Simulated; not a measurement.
## TiO: single-point calculation (part 1 of 2)

System: TiO (P-62m, 54 atoms in the cell).
Method: DFT PBE, scalar-relativistic, plane waves, PAW, no spin polarisation.

The structure derives from a Materials Project entry.

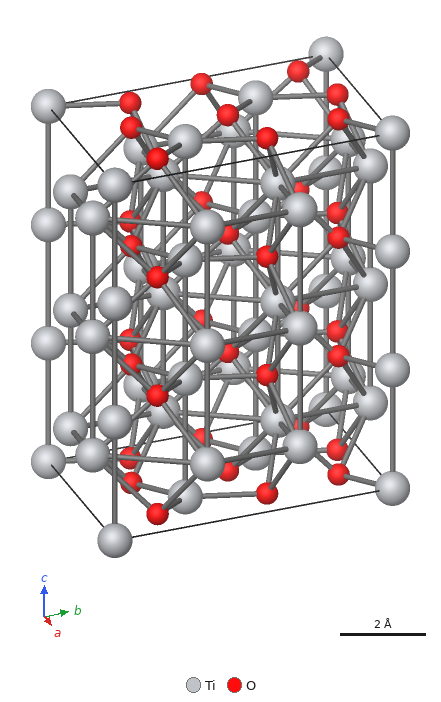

Figure 1. The input geometry (ball-and-stick view of the cell of the calculation, seen slightly off an axis). An atom can appear more than once, as a periodic image.

## The input
```yaml
crystal:
  lattice:
    - [7.483632, 4.320677, 0.0]
    - [-7.483632, 4.320677, 0.0]
    - [0.0, 0.0, 8.61994]
  atoms:
    - { symbol: Ti, position: [0.0, 0.333333, 0.166667] }
    - { symbol: Ti, position: [0.0, 0.333333, 0.5] }
    - { symbol: Ti, position: [0.0, 0.333333, 0.833333] }
    - { symbol: Ti, position: [0.333333, 0.0, 0.166667] }
    - { symbol: Ti, position: [0.333333, 0.0, 0.5] }
    - { symbol: Ti, position: [0.333333, 0.0, 0.833333] }
    - { symbol: Ti, position: [0.666667, 0.666667, 0.166667] }
    - { symbol: Ti, position: [0.666667, 0.666667, 0.5] }
    - { symbol: Ti, position: [0.666667, 0.666667, 0.833333] }
    - { symbol: Ti, position: [0.0, 0.666667, 0.166667] }
    - { symbol: Ti, position: [0.0, 0.666667, 0.5] }
    - { symbol: Ti, position: [0.0, 0.666667, 0.833333] }
    - { symbol: Ti, position: [0.333333, 0.333333, 0.166667] }
    - { symbol: Ti, position: [0.333333, 0.333333, 0.5] }
    - { symbol: Ti, position: [0.333333, 0.333333, 0.833333] }
    - { symbol: Ti, position: [0.666667, 0.0, 0.166667] }
    - { symbol: Ti, position: [0.666667, 0.0, 0.5] }
    - { symbol: Ti, position: [0.666667, 0.0, 0.833333] }
    - { symbol: Ti, position: [0.0, 0.0, 0.0] }
    - { symbol: Ti, position: [0.0, 0.0, 0.333333] }
    - { symbol: Ti, position: [0.0, 0.0, 0.666667] }
    - { symbol: Ti, position: [0.333333, 0.666667, 0.0] }
    - { symbol: Ti, position: [0.333333, 0.666667, 0.333333] }
    - { symbol: Ti, position: [0.333333, 0.666667, 0.666667] }
    - { symbol: Ti, position: [0.666667, 0.333333, 0.0] }
    - { symbol: Ti, position: [0.666667, 0.333333, 0.333333] }
    - { symbol: Ti, position: [0.666667, 0.333333, 0.666667] }
    - { symbol: O, position: [0.070373, 0.535186, 0.0] }
    - { symbol: O, position: [0.070373, 0.535186, 0.333333] }
    - { symbol: O, position: [0.070373, 0.535186, 0.666667] }
    - { symbol: O, position: [0.403706, 0.201853, 0.0] }
    - { symbol: O, position: [0.403706, 0.201853, 0.333333] }
    - { symbol: O, position: [0.403706, 0.201853, 0.666667] }
    - { symbol: O, position: [0.737039, 0.86852, 0.0] }
    - { symbol: O, position: [0.737039, 0.86852, 0.333333] }
    - { symbol: O, position: [0.737039, 0.86852, 0.666667] }
    - { symbol: O, position: [0.13148, 0.86852, 0.0] }
    - { symbol: O, position: [0.13148, 0.86852, 0.333333] }
    - { symbol: O, position: [0.13148, 0.86852, 0.666667] }
    - { symbol: O, position: [0.464814, 0.535186, 0.0] }
    - { symbol: O, position: [0.464814, 0.535186, 0.333333] }
    - { symbol: O, position: [0.464814, 0.535186, 0.666667] }
    - { symbol: O, position: [0.798147, 0.201853, 0.0] }
    - { symbol: O, position: [0.798147, 0.201853, 0.333333] }
    - { symbol: O, position: [0.798147, 0.201853, 0.666667] }
    - { symbol: O, position: [0.13148, 0.262961, 0.0] }
    - { symbol: O, position: [0.13148, 0.262961, 0.333333] }
    - { symbol: O, position: [0.13148, 0.262961, 0.666667] }
    - { symbol: O, position: [0.464814, 0.929627, 0.0] }
    - { symbol: O, position: [0.464814, 0.929627, 0.333333] }
    - { symbol: O, position: [0.464814, 0.929627, 0.666667] }
    - { symbol: O, position: [0.798147, 0.596294, 0.0] }
    - { symbol: O, position: [0.798147, 0.596294, 0.333333] }
    - { symbol: O, position: [0.798147, 0.596294, 0.666667] }
basis:
  ecutwfc: 420
  fft_grid_basis: typed
kpoints:
  mp_grid: { grid: [3, 3, 2] }
hamiltonian:
  xc: pbe
  pseudopotentials: { kind: paw }
scf:
  occupations: { method: gaussian, width: 0.05 }
output:
  forces: true
  stress: false
  eigenvalues: true
  bader: false
  write_density: true
  volumetric_format: npy
```

Hardware: 8 threads of AMD EPYC (Zen 3), 32 GiB of memory available, shared host.

Launch command:
```bash
dft run input.yaml --threads 8 --pin off --max-ram 16384MiB --backend cpu --events-out ev --progress --plain --runs-dir out
```

## What the program printed
```
Warning: the atoms were moved onto the symmetric positions of the space group found under crystal.symmetry.tolerance 1.0e-5 (fractional; no operation is sought that the atoms, as they stand in a round, miss by more than twice it, and no atom is moved by as much as it), and the run uses the moved positions. Before a round's move an operation carried an atom to 1.15e-5 Å from where it should land, the largest such distance. Atom 22 (counting from 0) moved farthest, by 5.76e-6 Å; the longest move in fractions of the cell, of whichever atom, is 0.05 of the tolerance, in 1 round. To run the atoms as typed, lower crystal.symmetry.tolerance until the operations that they miss are no longer found, or set crystal.symmetry.detect: false (a key that needs symmetry detection or time reversal refuses this as the deck is read). The positions used, in the order of the run's atom list: position: [0.0, 0.3333333333333333, 0.16666666666666666]; position: [0.0, 0.3333333333333333, 0.5]; position: [0.0, 0.3333333333333333, 0.8333333333333333]; position: [0.33333333333333337, 0.0, 0.16666666666666666]; position: [0.33333333333333337, 0.0, 0.5]; position: [0.33333333333333337, 0.0, 0.8333333333333333]; position: [0.6666666666666666, 0.6666666666666666, 0.16666666666666666]; position: [0.6666666666666666, 0.6666666666666666, 0.5]; position: [0.6666666666666666, 0.6666666666666666, 0.8333333333333333]; position: [0.0, 0.6666666666666666, 0.16666666666666666]; position: [0.0, 0.6666666666666666, 0.5]; position: [0.0, 0.6666666666666666, 0.8333333333333333]; position: [0.33333333333333337, 0.3333333333333333, 0.16666666666666666]; position: [0.33333333333333337, 0.3333333333333333, 0.5]; position: [0.33333333333333337, 0.3333333333333333, 0.8333333333333333]; position: [0.6666666666666666, 0.0, 0.16666666666666666]; position: [0.6666666666666666, 0.0, 0.5]; position: [0.6666666666666666, 0.0, 0.8333333333333333]; position: [0.0, 0.0, 0.0]; position: [0.0, 0.0, 0.3333333333333333]; position: [0.0, 0.0, 0.6666666666666666]; position: [0.3333333333333333, 0.6666666666666666, 0.0]; position: [0.3333333333333333, 0.6666666666666666, 0.3333333333333333]; position: [0.3333333333333333, 0.6666666666666666, 0.6666666666666666]; position: [0.6666666666666666, 0.3333333333333333, 0.0]; position: [0.6666666666666666, 0.3333333333333333, 0.3333333333333333]; position: [0.6666666666666666, 0.3333333333333333, 0.6666666666666666]; position: [0.07037266666666667, 0.5351863333333333, 0.0]; position: [0.07037266666666667, 0.5351863333333333, 0.3333333333333333]; position: [0.07037266666666667, 0.5351863333333333, 0.6666666666666666]; position: [0.403706, 0.201853, 0.0]; position: [0.403706, 0.201853, 0.3333333333333333]; position: [0.403706, 0.201853, 0.6666666666666666]; position: [0.7370393333333334, 0.8685196666666667, 0.0]; position: [0.7370393333333334, 0.8685196666666667, 0.3333333333333333]; position: [0.7370393333333334, 0.8685196666666667, 0.6666666666666666]; position: [0.13148033333333334, 0.8685196666666667, 0.0]; position: [0.13148033333333334, 0.8685196666666667, 0.3333333333333333]; position: [0.13148033333333334, 0.8685196666666667, 0.6666666666666666]; position: [0.4648136666666667, 0.5351863333333333, 0.0]; position: [0.4648136666666667, 0.5351863333333333, 0.3333333333333333]; position: [0.4648136666666667, 0.5351863333333333, 0.6666666666666666]; position: [0.798147, 0.201853, 0.0]; position: [0.798147, 0.201853, 0.3333333333333333]; position: [0.798147, 0.201853, 0.6666666666666666]; position: [0.13148033333333334, 0.2629606666666667, 0.0]; position: [0.13148033333333334, 0.2629606666666667, 0.3333333333333333]; position: [0.13148033333333334, 0.2629606666666667, 0.6666666666666666]; position: [0.4648136666666667, 0.9296273333333334, 0.0]; position: [0.4648136666666667, 0.9296273333333334, 0.3333333333333333]; position: [0.4648136666666667, 0.9296273333333334, 0.6666666666666666]; position: [0.798147, 0.596294, 0.0]; position: [0.798147, 0.596294, 0.3333333333333333]; position: [0.798147, 0.596294, 0.6666666666666666]; The lattice was moved too: crystal.lattice keeps the space group found at crystal.symmetry.tolerance 1.0e-5 only nearly: the operation that it misses by the most changes a squared length by the fraction 2.02e-8. The run uses the lattice that is a stretch of the typed one, with no rotation, onto the one that keeps every operation to a double's rounding (on a very oblique basis the stretch itself rounds by more); the deck's lattice vector that moved farthest moved by 5.03e-8 Å. To run the lattice as typed, set crystal.symmetry.tolerance under 2.01e-8, the least fraction by which an operation that the lattice misses changes a squared length (the same key also sets how far an atom may lie from its image, so lowering it can lose operations that the atoms keep only within it), or set crystal.symmetry.detect: false, as for the atoms. crystal.lattice made exact, in Å and degrees: [[7.4836320435471375, 4.320676974858048, 0.0], [-7.4836320435471375, 4.320676974858048, 0.0], [0.0, 0.0, 8.61994]]. Pasted over the deck's crystal.lattice, beside positions in fractional coordinates, it runs the same cell (given as lengths and angles, that cell in the form's own orientation, a rigid turn of the misfit's size from the one run here, for which a checkpoint.post_process_only pass over this run's state can be refused: where this run relaxes nothing, give such a pass this deck's own crystal.lattice, as typed; behind a relaxation, as crystal.lattice, the state's own cell, identity.cell in its checkpoint.json), and a matrix so pasted ends this notice, except on a very skew basis of the lattice, where the rounding of the pasted numbers themselves can read as a misfit: the cell is then moved again, and that move is told again. The lattice as run is in this notice's lattice.as_run_ang field (Run.prep()["deck_notices"] in Python, the deck_notice line of an events file, deck_notices of dft run --dry-run=json, or deck_notices in record.json in the deck's checkpoint.write directory).
Engine: dft, x86_64-unknown-linux-gnu
Pseudopotentials: kind: paw
Pseudopotential: Ti, paw, valence charge 12, recommended cutoff 420 eV (normal), Ti.paw
Pseudopotential: O, paw, valence charge 6, recommended cutoff 420 eV (normal), O.paw
Functional definition: PBE
  parameter kappa = 0.804
  parameter beta = 0.06672455060314922
  exchange = pbe_x(kappa = kappa, mu = beta*pi^2/3)
  correlation = pbe_c(beta = beta)
Crystal: 54 atoms, lattice volume = 557.440 Å³
Basis set: ecut = 420 eV, 10907 PW (Γ), exchange–correlation on 120×120×120 points (8 copies of the dense FFT grid, shifted against one another)
Bands: 297, of which v1, the nominal top of the filled ones, is band 243 counted from 1 (242 counted from 0)
Symmetry: 108 space group operations
Space group: P-62m (ITA 189), of the structure as read, at distance tolerance 8.2e-5 Å
k-points: 6 of 18 (time reversal used)
Non-local potential: Ti, projectors of the file, l = 0: 3, l = 1: 2, l = 2: 3, l = 3: 1
Non-local potential: O, projectors of the file, l = 0: 2, l = 1: 2, l = 2: 1
PAW form: soft (Blöchl's): semilocal exchange-correlation on the pseudo side does not see the compensation charge
PAW one-centre angular grid: Ti, 590 points (default); XC on 64 Gauss nodes
PAW one-centre angular grid: O, 110 points (default); XC on 64 Gauss nodes
Initial density: superposition of atomic densities (neutral atoms: chi_scale 0, normalization atom), corrected by the library's trained network
Initial wavefunctions: pseudopotential atomic-orbital guess
Functional: x = pbe(κ = 0.804, μ = 0.2195149727645171), c = pbe(β = 0.06672455060314922)
SCF iter   1: F=—  HF=-82883.231991 eV  |F-HF|=—  |Δ(HF+E_count)|=         —  Δρ=9.09e-3  dr2=3.64e-1  ethr=1.77e-3  ⟨swp⟩=5.7  Hψ=6801  notcnv=0
preconditioner: auto → Resta (q_TF=auto, 2.667 Å⁻¹)  ε∞=7.8  [insulator: Δε(μ)=0.309 eV  Ē_g=9.915 eV  σ=0.050 eV  W_gap=0.68  n_scr=198 (ndim 8)  ℏωp=25.8 eV  f_vac=0.000  D(μ)=14.57/eV (n_scr^D=82)  ε∞_Penn≈7.8]
SCF iter   2: F=—  HF=-82883.226615 eV  |F-HF|=—  |Δ(HF+E_count)|=   5.38e-3  Δρ=4.51e-3  dr2=7.91e-2  ethr=7.49e-5  ⟨swp⟩=2.0  Hψ=2625  notcnv=0  defer=229
SCF iter   3: F=—  HF=-82883.236837 eV  |F-HF|=—  |Δ(HF+E_count)|=   1.02e-2  Δρ=1.41e-3  dr2=1.04e-2  ethr=1.63e-5  ⟨swp⟩=2.7  Hψ=2400  notcnv=0  defer=133
automatic band count: iteration 3 solves 281 bands in place of 297: the levels show a gap, and the empty bands left out lie too high to hold charge; the band table lists the bands solved (type scf.n_extra_bands for more)
SCF iter   4: F=—  HF=-82883.236964 eV  |F-HF|=—  |Δ(HF+E_count)|=   1.27e-4  Δρ=2.60e-4  dr2=2.87e-4  ethr=2.15e-6  ⟨swp⟩=2.0  Hψ=2196  notcnv=0  defer=133
SCF iter   5: F=—  HF=-82883.236828 eV  |F-HF|=—  |Δ(HF+E_count)|=   1.36e-4  Δρ=5.05e-5  dr2=9.34e-6  ethr=5.91e-8  ⟨swp⟩=2.0  Hψ=2169  notcnv=0  defer=133
SCF iter   6: F=—  HF=-82883.236883 eV  |F-HF|=—  |Δ(HF+E_count)|=   5.49e-5  Δρ=1.40e-5  dr2=7.16e-7  ethr=1.92e-9  ⟨swp⟩=2.0  Hψ=2913  notcnv=0  defer=133
SCF iter   7: F=—  HF=-82883.236883 eV  |F-HF|=—  |Δ(HF+E_count)|=   1.72e-7  Δρ=4.39e-6  dr2=1.19e-7  ethr=2.06e-11  ⟨swp⟩=11.2  Hψ=6741  notcnv=0
SCF iter   8: F=-82883.236883 eV  HF=-82883.236883 eV  |F-HF|=1.89e-10  |Δ(HF+E_count)|=   3.87e-9  Δρ=9.73e-7  dr2=3.89e-9  ethr=2.06e-11  ⟨swp⟩=3.8  Hψ=4659  notcnv=0
SCF 1 converged in 8 iterations: F = -82883.236883 eV  dr2 = 3.89e-9
  greatest PAW one-centre occupation: 0.999 electrons in one spin orbital (limit 2), on the Ti atom at site 17 (counted from 0), in its partial waves of l = 0
```

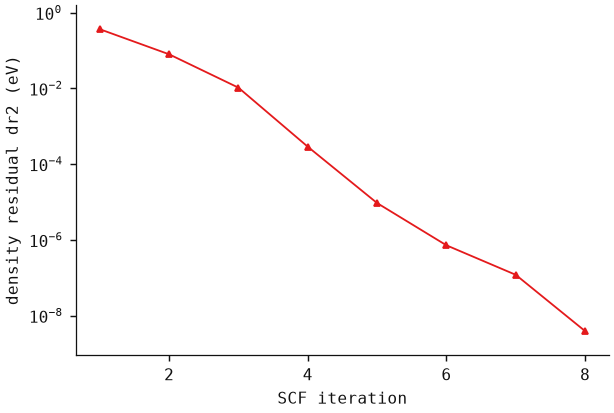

Figure 2. Convergence of the self-consistent field: density residual dr2 against the SCF iteration. The residual falls at every step.

```
SCF converged after 8 iterations
Free energy (F): -82883.236883 eV
Harris-Foulkes:  -82883.236883 eV  (|F-HF|=1.89e-10)
Internal energy: -82883.219047 eV  (E = F + TS)
E sigma→0 (E₀):  -82883.227965 eV
Entropy (-TS):   -0.017836 eV (-0.330 meV/atom)
Fermi energy:    16.112045 eV
--- Per-component energies (eV) ---
  E_band       = -3285.057782
  E_kinetic    = 12181.275769
  E_local      = -27069.451868  (includes V_loc(G=0)·N_el)
  E_nonlocal   = 1494.998586
  E_hartree    = 10785.881635
  E_xc         = -4662.651974
  E_vxc        = -5890.416044  (∫ρ·V_xc dr)
  E_paw        = -32554.118912  (= ΣΔE_a)
  E_vpaw       = -5573.294410  (= ΣTr[D̂ρ^β])
  E_aug_tail   = 0.069120  (compensation charges beyond the density's cutoff)
  E_ewald      = -43059.221403
  E_smearing   = -0.017836  (= −TS)
  E_closure    = 0.000000  (closes the sum)
  Σ components = -82883.236883   (vs F -82883.236883, Δ=0.00e0)
--- Forces (eV/Å), atoms counted from 1 ---
  atom   1  Ti     0.00000000     0.00000000     0.00000000
  atom   2  Ti     0.00000000    -0.00000000     0.00000000
  atom   3  Ti     0.00000000     0.00000000     0.00000000
  atom   4  Ti     0.00000000     0.00000000     0.00000000
  atom   5  Ti    -0.00000000    -0.00000000     0.00000000
  atom   6  Ti     0.00000000    -0.00000000     0.00000000
  atom   7  Ti    -0.00000000    -0.00000000     0.00000000
  atom   8  Ti    -0.00000000    -0.00000000     0.00000000
  atom   9  Ti    -0.00000000    -0.00000000     0.00000000
  atom  10  Ti     0.00000000    -0.00000000     0.00000000
  atom  11  Ti     0.00000000     0.00000000     0.00000000
  atom  12  Ti     0.00000000    -0.00000000     0.00000000
  atom  13  Ti    -0.00000000    -0.00000000     0.00000000
  atom  14  Ti     0.00000000    -0.00000000     0.00000000
  atom  15  Ti     0.00000000    -0.00000000     0.00000000
  atom  16  Ti     0.00000000    -0.00000000     0.00000000
  atom  17  Ti     0.00000000    -0.00000000     0.00000000
  atom  18  Ti     0.00000000    -0.00000000     0.00000000
  atom  19  Ti    -0.00000000    -0.00000000    -0.00000000
  atom  20  Ti    -0.00000000     0.00000000    -0.00000000
  atom  21  Ti    -0.00000000     0.00000000    -0.00000000
  atom  22  Ti    -0.00000000     0.00000000    -0.00000000
  atom  23  Ti    -0.00000000     0.00000000    -0.00000000
  atom  24  Ti    -0.00000000     0.00000000    -0.00000000
  atom  25  Ti    -0.00000000     0.00000000    -0.00000000
  atom  26  Ti    -0.00000000     0.00000000    -0.00000000
  atom  27  Ti    -0.00000000     0.00000000    -0.00000000
  atom  28  O      0.00481507     0.00833995     0.00000000
  atom  29  O      0.00481507     0.00833995     0.00000000
  atom  30  O      0.00481507     0.00833995     0.00000000
  atom  31  O      0.00481507     0.00833995     0.00000000
  atom  32  O      0.00481507     0.00833995     0.00000000
  atom  33  O      0.00481507     0.00833995     0.00000000
  atom  34  O      0.00481507     0.00833995     0.00000000
  atom  35  O      0.00481507     0.00833995     0.00000000
  atom  36  O      0.00481507     0.00833995     0.00000000
  atom  37  O     -0.00963015     0.00000000    -0.00000000
  atom  38  O     -0.00963015    -0.00000000    -0.00000000
  atom  39  O     -0.00963015     0.00000000    -0.00000000
  atom  40  O     -0.00963015     0.00000000    -0.00000000
  atom  41  O     -0.00963015     0.00000000    -0.00000000
  atom  42  O     -0.00963015     0.00000000    -0.00000000
  atom  43  O     -0.00963015    -0.00000000    -0.00000000
  atom  44  O     -0.00963015     0.00000000    -0.00000000
  atom  45  O     -0.00963015    -0.00000000    -0.00000000
```

Run time: the run behind this (54 atoms in its input) took 27 s of wall time on 8 threads of AMD EPYC 7R43 (Zen 3). The machine was shared, and the program was a development build.
